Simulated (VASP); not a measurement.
# Vibrational modes of BiTeBr

BiTeBr, trigonal, space group P3m1 (No. 156), a = 4.347 Å and c = 7.163 Å. Drawn are three of the zone-centre modes. The arrows give direction and relative size of each atom's displacement. Modes computed with PBE in VASP, at the computed lattice constants.

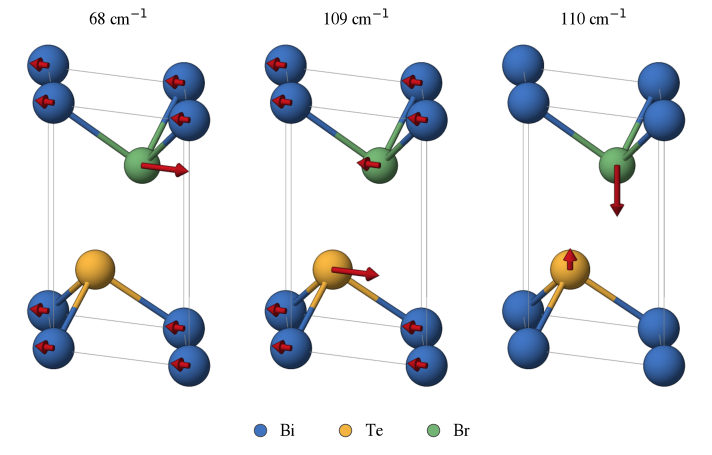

- The mode at 68 cm⁻¹ is twofold, so the motion can also point elsewhere; in it Br has 69 % of the kinetic energy. It absorbs infrared light.
- The mode at 109 cm⁻¹ is twofold, so the motion can also point elsewhere; in it Te has 69 % of the kinetic energy.
- The mode at 110 cm⁻¹: Br has 76 % of the kinetic energy. It absorbs infrared light.
- For polar vibrations these are the transverse frequencies; the longitudinal partner, which the crystal's own electric field lifts, lies higher.

Its layers are held together partly by dispersion forces, which PBE leaves out, so spacings and soft modes between them are uncertain.

Cost of the run (VASP, DFPT phonons and dielectric response, PBE, BiTeBr, 3 atoms, k-mesh 6×6×4, cutoff 450 eV): 6.4 min of wall time on 2 MPI ranks of Intel Xeon 6975P-C (Granite Rapids), shared host.
